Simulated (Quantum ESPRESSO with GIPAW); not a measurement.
# Solid-state NMR of AlN by GIPAW

Aim: the magnetic shielding of every site in AlN.

Program: Quantum ESPRESSO with GIPAW 8.0dev (patched build). Level of theory: DFT, PBE, plane-wave PAW (pslibrary 1.0.0 recipes), scalar-relativistic, GIPAW; a patched development version of the program. Results are calculated unless marked as measured.

The database entry behind the starting cell differs from later determinations by our own check (inner coordinate u about 0.002 short), so it need not match the best structure at ambient conditions.

### Step 1. The starting structure

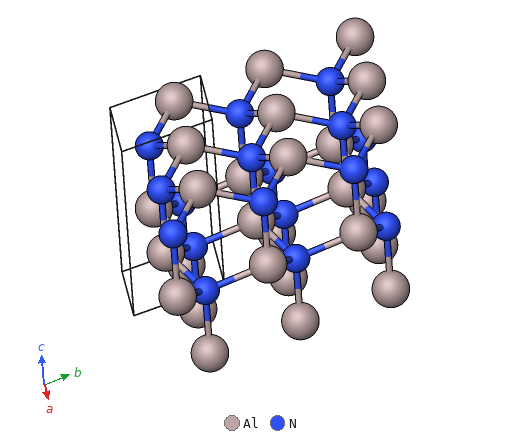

Start, viewed slightly off an axis; aluminium light grey, nitrogen blue. 3×3×1 cells are drawn. Some periodic images of atoms are drawn too.

The cell is an entry of the Crystallography Open Database; it need not be the form that is stable at ambient conditions.

This structure had its atoms relaxed beforehand (DFT, PBE, plane-wave PAW (pslibrary 1.0.0 recipes), Quantum ESPRESSO with GIPAW), starting from the database entry, since shieldings follow bond lengths closely.

### Step 2. The SCF step

The shielding is a linear response of the occupied states, which this run provides. It is converged far beyond what an energy needs, since the response uses the wavefunctions themselves. No empty states are asked for: the response is solved without them. The mesh has a spacing of 0.32 Å⁻¹ at most. The PAW files were made with ld1.x from the pslibrary 1.0.0 recipes, with GIPAW reconstruction switched on.

scf.in

```
&control
  calculation = 'scf'
  prefix = 'x'
  outdir = './tmp/'
  pseudo_dir = './'
/
&system
  ibrav = 0
  nat = 4
  ntyp = 2
  ecutwfc = 55
  ecutrho = 340
  nbnd = 8
/
&electrons
  conv_thr = 1.0d-10
  mixing_beta = 0.7
  electron_maxstep = 100
/
ATOMIC_SPECIES
  Al 26.982 Al.pbe-n-kjpaw_psl.1.0.0-gipaw.UPF
  N 14.007 N.pbe-n-kjpaw_psl.1.0.0-gipaw.UPF
CELL_PARAMETERS angstrom
  3.11300000 0.00000000 0.00000000
  -1.55650000 2.69593708 0.00000000
  0.00000000 0.00000000 4.98100000
ATOMIC_POSITIONS crystal
  Al 0.66666667 0.33333333 0.49900228
  Al 0.33333333 0.66666667 -0.00099772
  N 0.66666667 0.33333333 0.88099772
  N 0.33333333 0.66666667 0.38099772
K_POINTS automatic
  8 8 4 0 0 0
```

Started as:

```
> mpirun -np 4 pw.x -nk 4 -in scf.in > scf.out
```

The log of the run:

```text
using ibrav=0 with symmetry is DISCOURAGED, use correct ibrav instead

     bravais-lattice index     =            0
     lattice parameter (alat)  =       5.8827  a.u.
     unit-cell volume          =     282.0993 (a.u.)^3
     number of atoms/cell      =            4
     number of atomic types    =            2
     number of electrons       =        16.00
     number of Kohn-Sham states=            8
     kinetic-energy cutoff     =      55.0000  Ry
     charge density cutoff     =     340.0000  Ry
     scf convergence threshold =      1.0E-10
     mixing beta               =       0.7000
     number of iterations used =            8  plain     mixing
     Exchange-correlation= SLA-PW-PBX-PBC
                           (   1   4   3   4   0   0   0)
[...]
Al                3.00    26.98200     Al( 1.00)
     N                 5.00    14.00700     N ( 1.00)

     12 Sym. Ops. (no inversion) found ( 6 have fractional translation)
[...]
number of k points=    30
[...]
Dense  grid:    29911 G-vectors     FFT dimensions: (  36,  36,  60)

     Smooth grid:    15489 G-vectors     FFT dimensions: (  27,  27,  48)

     Check: negative core charge=   -0.000002

     Initial potential from superposition of free atoms

     starting charge      15.9954, renormalised to      16.0000
     Starting wfcs are   16 randomized atomic wfcs

     Self-consistent Calculation

     iteration #  1     ecut=    55.00 Ry     beta= 0.70
     Davidson diagonalization with overlap
     ethr =  1.00E-02,  avg # of iterations =  2.0

     total energy              =    -135.31368312 Ry
     estimated scf accuracy    <       1.22254530 Ry

     iteration #  2     ecut=    55.00 Ry     beta= 0.70
     Davidson diagonalization with overlap
     ethr =  7.64E-03,  avg # of iterations =  2.1

     total energy              =    -135.72854263 Ry
     estimated scf accuracy    <       0.79521897 Ry

     iteration #  3     ecut=    55.00 Ry     beta= 0.70
     Davidson diagonalization with overlap
     ethr =  4.97E-03,  avg # of iterations =  2.0

     total energy              =    -135.83849242 Ry
     estimated scf accuracy    <       0.01516533 Ry

[...]
total energy              =    -135.85042531 Ry
[...]
iteration # 15     ecut=    55.00 Ry     beta= 0.70
     Davidson diagonalization with overlap
     ethr =  1.75E-10,  avg # of iterations =  1.0

     total energy              =    -135.85042531 Ry
     estimated scf accuracy    <       0.00000001 Ry

     iteration # 16     ecut=    55.00 Ry     beta= 0.70
     Davidson diagonalization with overlap
     ethr =  8.02E-11,  avg # of iterations =  2.7

     End of self-consistent calculation
     [one-electron energies left out]

!    total energy              =    -135.85042531 Ry
     total all-electron energy =     -1190.733564 Ry
     estimated scf accuracy    <          9.9E-11 Ry

     The total energy is the sum of the following terms:
     one-electron contribution =      -1.31201460 Ry
     hartree contribution      =      11.40859657 Ry
     xc contribution           =     -17.14205569 Ry
     ewald contribution        =     -43.48687732 Ry
     one-center paw contrib.   =     -85.31807426 Ry

     convergence has been achieved in  16 iterations
[...]
JOB DONE.
```

Elapsed: 19 s, on 4 MPI ranks of Arm Neoverse N1, shared host; peak memory 0.54 GiB.

It converged in 16 cycles to an estimated accuracy of 1e-10 Ry, on 30 irreducible k-points.

### Step 3. GIPAW: job nmr

A uniform field breaks periodicity, so gipaw.x applies it as a wave of small q and takes the limit. It solves for the first-order states, builds the induced current and gets the field at each nucleus by Biot–Savart; the PAW spheres add what the smooth waves miss near the nuclei. pawproj makes the reconstruction use the PAW data sets' own projectors.

nmr.in

```
&inputgipaw
  job = 'nmr'
  prefix = 'x'
  tmp_dir = './tmp/'
  restart_mode = 'from_scratch'
  verbosity = 'low'
  q_gipaw = 0.01
  spline_ps = .true.
  conv_threshold = 1.0d-11
  use_nmr_macroscopic_shape = .false.
  pawproj(1) = .true.
  pawproj(2) = .true.
/
```

Started as:

```
> mpirun -np 4 gipaw.x -in nmr.in > nmr.out
```

The log of the run:

```text
[banner, memory and clock lines left out]
[a note of our patched build left out]

     Parallelizing q-star over 1 images

     IMPORTANT: XC functional enforced from input :
     Exchange-correlation= PBE
                           (   1   4   3   4   0   0   0)
     Any further DFT definition will be discarded
     Please, verify this is what you really want

     Check: negative core charge=   -0.000002
[...]
WARNING: some symmetry operations do not permute x, y and z, so the susceptibility and the shape term are
     wrong: all shieldings move alike (in wurtzite BN nosym gave 13 and 6 ppm more at 3 and 6 points an axis).
     Run pw.x with nosym, and raise the mesh until the susceptibility stays

     alpha_pv=     30.4026 eV

     spline_ps is .false., expect some extrapolation errors

     q-space interpolation up to    66.00 Rydberg

     GIPAW job: nmr
     NMR macroscopic correction: no
[...]
Computing the magnetic susceptibility     isolve=0    ethr=  0.1000E-10
     Starting from scratch
     k-point #    1 of    30      pool #  1    cpu time:       1.3
[...]
End of magnetic susceptibility calculation

     f-sum rule (1st term):
           -15.7203          0.0000          0.0000
             0.0000        -15.7203         -0.0000
            -0.0000          0.0000        -15.7145

     f-sum rule (2nd term):
            -0.2338          0.0000         -0.0000
            -0.0000         -0.2338          0.0000
             0.0000          0.0000         -0.2354

     f-sum rule (should be   -15.9495):
           -15.9540          0.0000         -0.0000
             0.0000        -15.9540         -0.0000
            -0.0000          0.0000        -15.9499

[... susceptibilities left out ...]
     Contributions to the NMR chemical shifts: -------------------------------

     Macroscopic shape contribution in ppm:                    0.00
             0.0000          0.0000          0.0000
             0.0000          0.0000          0.0000
             0.0000          0.0000          0.0000

     Core contribution in ppm:

     Atom  1  Al  pos: (  0.500000  0.288675  0.798436)  core sigma:         766.76
     Atom  2  Al  pos: ( -0.000000  0.577350 -0.001596)  core sigma:         766.76
     Atom  3  N   pos: (  0.500000  0.288675  1.409653)  core sigma:         235.78
     Atom  4  N   pos: ( -0.000000  0.577350  0.609621)  core sigma:         235.78

     Bare contribution in ppm:

     Atom  1  Al  pos: (  0.500000  0.288675  0.798436)  bare sigma:         -20.68
[...]
Atom  2  Al  pos: ( -0.000000  0.577350 -0.001596)  bare sigma:         -20.68
[...]
Atom  3  N   pos: (  0.500000  0.288675  1.409653)  bare sigma:           6.16
[...]
Atom  4  N   pos: ( -0.000000  0.577350  0.609621)  bare sigma:           6.16
[...]
Diamagnetic contribution in ppm:

     Atom  1  Al  pos: (  0.500000  0.288675  0.798436)  dia sigma:           2.50
[...]
Atom  2  Al  pos: ( -0.000000  0.577350 -0.001596)  dia sigma:           2.50
[...]
Atom  3  N   pos: (  0.500000  0.288675  1.409653)  dia sigma:           6.68
[...]
Atom  4  N   pos: ( -0.000000  0.577350  0.609621)  dia sigma:           6.68
[...]
Paramagnetic contribution in ppm:

     Atom  1  Al  pos: (  0.500000  0.288675  0.798436)  para sigma:        -305.64
[...]
Atom  2  Al  pos: ( -0.000000  0.577350 -0.001596)  para sigma:        -305.64
[...]
Atom  3  N   pos: (  0.500000  0.288675  1.409653)  para sigma:         -79.98
[...]
Atom  4  N   pos: ( -0.000000  0.577350  0.609621)  para sigma:         -79.98
[...]
Paramagnetic US occ-occ contribution in ppm:

     Atom  1  Al  pos: (  0.500000  0.288675  0.798436)  para_oo sigma:          -1.50
[...]
Atom  2  Al  pos: ( -0.000000  0.577350 -0.001596)  para_oo sigma:          -1.50
[...]
Atom  3  N   pos: (  0.500000  0.288675  1.409653)  para_oo sigma:          -0.51
[...]
Atom  4  N   pos: ( -0.000000  0.577350  0.609621)  para_oo sigma:          -0.51
[...]
Paramagnetic US L_R Q_R contribution in ppm:

     Atom  1  Al  pos: (  0.500000  0.288675  0.798436)  para_lq sigma:           1.73
[...]
Atom  2  Al  pos: ( -0.000000  0.577350 -0.001596)  para_lq sigma:           1.73
[...]
Atom  3  N   pos: (  0.500000  0.288675  1.409653)  para_lq sigma:         -51.40
[...]
Atom  4  N   pos: ( -0.000000  0.577350  0.609621)  para_lq sigma:         -51.40
[...]
Total NMR chemical shifts in ppm: ---------------------------------------
     (adopting the Simpson convention for anisotropy and asymmetry)-----------

     Atom  1  Al  pos: (  0.500000  0.288675  0.798436)  Total sigma:         443.17
           448.7752          0.0000         -0.0000
             0.0000        448.7752          0.0000
            -0.0000          0.0000        431.9633

     Al      1    anisotropy:    -16.81    eta:    0.0000
[...]
Atom  2  Al  pos: ( -0.000000  0.577350 -0.001596)  Total sigma:         443.17
[... its tensor is left out ...]
     Atom  3  N   pos: (  0.500000  0.288675  1.409653)  Total sigma:         116.72
           113.5472         -0.0000         -0.0000
            -0.0000        113.5472          0.0000
            -0.0000          0.0000        123.0639

     N       3    anisotropy:      9.52    eta:    0.0000
[...]
Atom  4  N   pos: ( -0.000000  0.577350  0.609621)  Total sigma:         116.72
[... its tensor is left out ...]
```

Wall time 88 s (4 MPI ranks); peak memory 0.27 GiB.

The f-sum rule is met to 0.0045 of 15.9 (0.03 %). Converged shieldings require that this miss be small, but a small miss does not prove them. gipaw.x warns that with these symmetry operations the susceptibility and the shape term are unreliable; the other terms are not touched.

From the symmetric part of each tensor, with principal values σ11 ≤ σ22 ≤ σ33: σ_iso is their mean, the span is σ33 − σ11 and the skew 3(σ_iso − σ22)/span. (gipaw.x prints an anisotropy in another convention.)

```csv
site,atom no.,atoms in cell,σ_iso (ppm),span (ppm),skew
Al,1,2,443.2,16.8,-1.00
N,3,2,116.7,9.5,1.00
```

The macroscopic shape term is switched off. For a spherical sample the valence susceptibility of this run would add about 7 ppm to every site, a rough estimate, since the susceptibility converges slowly and lacks part of the PAW terms, above all in hexagonal and trigonal cells. Differences within the crystal don't depend on it, but shieldings of different compounds can't be compared to better than a few ppm without it.

An axis of order three or more runs through Al and N, so two principal values coincide and the skew is ±1. In this run the largest span is that of Al (site symmetry 3m), with principal values 432.0, 448.8 and 448.8 ppm.

27Al also has a quadrupolar coupling here. It is not given: on PAW files the efg job of this gipaw.x leaves out the augmentation charge of neighbouring atoms and can miss by tens of per cent.

### Step 4. Sites, surroundings and shifts

Covalently bonded atoms count as neighbours within 1.18 times the sum of their radii. Otherwise a cation's neighbours lie within 1.2 times its shortest bond (1.3 for large cations, each anion's radius taken off where they differ), and an anion's are the cations that count it.

```csv
site,atom no.,atoms in cell,surroundings,bonds (Å),σ_iso (ppm)
Al,1,2,AlN4,1.89 to 1.90,443.2
N,3,2,bound to Al4,1.89 to 1.90,116.7
```

### Step 5. Other settings and structures

Each row names what was changed: the structure as given shows what the relaxation did; another mesh tests the sampling of the zone; another functional shows how far the paramagnetic term hangs on the exchange-correlation form; another cutoff tests the basis.

Changes of σ_iso (ppm) against the run above (PBE, cutoffs 55 and 340 Ry, mesh 8×8×4, 7.1 min). Times are CPU times of pw.x and gipaw.x together, on 4 MPI ranks of Arm Neoverse N1, shared host; on a shared host they are rough. A run is marked as doubtful where the f-sum miss passes 0.015 electrons, or that much for each three atoms in larger cells (with Tl, Pb, Hg, Bi or Sn a third of that, or a mesh spacing over 0.26 Å⁻¹), or where the susceptibility is unphysically large.

```csv
run,CPU time,f-sum miss,Al,N
structure as given,7.3 min,0.0047,-0.3,-0.2
mesh 10×10×6,13 min,9.0e-4,+0.3,+1.3
LDA,6.7 min,0.0049,-17.4,-11.5
cutoffs 40 and 340 Ry (coarse on purpose),4.7 min,0.0054,+0.0,-0.2
mesh 5×5×3 (marked),3 min,0.13,-3.2,-11.4
Wu-Cohen,7.1 min,0.0050,-3.2,-6.8
```

The largest move is -17.4 ppm, on Al, from LDA.

### Step 6. A run with a fault

For contrast, the same job on a spoilt input.

Changes to nmr.in since step 3:

```diff
@@ -6,3 +6,3 @@
   verbosity = 'low'
-  q_gipaw = 0.01
+  q_gipaw = 0.5
   spline_ps = .true.
```

The log of the run:

```text
[banner, memory and clock lines left out]
[a note of our patched build left out]

     Parallelizing q-star over 1 images

     IMPORTANT: XC functional enforced from input :
     Exchange-correlation= PBE
                           (   1   4   3   4   0   0   0)
     Any further DFT definition will be discarded
     Please, verify this is what you really want

     Check: negative core charge=   -0.000002
[...]
WARNING: some symmetry operations do not permute x, y and z, so the susceptibility and the shape term are
     wrong: all shieldings move alike (in wurtzite BN nosym gave 13 and 6 ppm more at 3 and 6 points an axis).
     Run pw.x with nosym, and raise the mesh until the susceptibility stays

     alpha_pv=     30.4026 eV

     spline_ps is .false., expect some extrapolation errors

     q-space interpolation up to    66.00 Rydberg

     GIPAW job: nmr
     NMR macroscopic correction: no
[...]
Computing the magnetic susceptibility     isolve=0    ethr=  0.1000E-10
     Starting from scratch
[...]
Paramagnetic US L_R Q_R contribution in ppm:

     Atom  1  Al  pos: (  0.500000  0.288675  0.798436)  para_lq sigma:           1.73
[...]
Atom  2  Al  pos: ( -0.000000  0.577350 -0.001596)  para_lq sigma:           1.73
[...]
Atom  3  N   pos: (  0.500000  0.288675  1.409653)  para_lq sigma:         -51.40
[...]
Atom  4  N   pos: ( -0.000000  0.577350  0.609621)  para_lq sigma:         -51.40
[...]
Total NMR chemical shifts in ppm: ---------------------------------------
     (adopting the Simpson convention for anisotropy and asymmetry)-----------

     Atom  1  Al  pos: (  0.500000  0.288675  0.798436)  Total sigma:         500.91
[...]
Al      1    anisotropy:    -27.78    eta:    0.0000
[...]
Atom  2  Al  pos: ( -0.000000  0.577350 -0.001596)  Total sigma:         500.91
[...]
Atom  3  N   pos: (  0.500000  0.288675  1.409653)  Total sigma:         141.13
[...]
N       3    anisotropy:      9.95    eta:    0.0000
[...]
Atom  4  N   pos: ( -0.000000  0.577350  0.609621)  Total sigma:         141.13
[...]
```

The job ended after 93 s (4 MPI ranks; peak memory 0.27 GiB).

The run ends without an error, but the fault (a field wave vector far too long) moves σ_iso of Al by +57.7 ppm (both without the shape term); the f-sum rule is missed by 0.034 electrons. Its numbers are not to be used. The field is then no longer uniform over the cell, and the limit q → 0 is not reached.

### Step 7. What came out

| Quantity | Value |
| --- | --- |
| 27Al shielding without shape term | 443.2 ppm |
| 15N shielding without shape term | 116.7 ppm |

**Reading.** 27Al has one site (AlN4), with isotropic shielding 443.2 ppm (shape term left out). A shift needs a reference, δ = σ_ref − σ, fixed on measured compounds; for 27Al of this kind at this level too few were at hand, or they scattered too widely about a line, so none is given. Going to mesh 10×10×6 changes no isotropic shielding by more than 1.3 ppm, a first measure of the error left in that respect. A higher cutoff was not carried through on these files. The cheaper run with cutoffs 40 and 340 Ry takes about 65 % of the time and is off by 3.3e-4 ppm on Al, and by 0.19 ppm at most. The largest change with the functional is 17.4 ppm in absolute shielding; part of that drops out once each functional has its own reference line. This build of gipaw.x prints that it is not audited and that its numbers are no references by themselves. It also reports spline_ps as false although the input sets it; why was not traced.

[Banner, clock, file and message-heading lines were taken out of the pw.x and gipaw.x logs.]

[Logs are printed without paths, hosts, clocks, repeated set-up lines and the standing remarks that a program may print on its own settings, such as how far it seeks lower states.]

[Hosts, paths, dates, database ids (printed as entryN), source tags and the programs' standing remarks are cut or masked in the printed files.]

[Where no reference line passes its bar on scatter, no shift is given, so a measured shift of this compound may stand uncompared.]
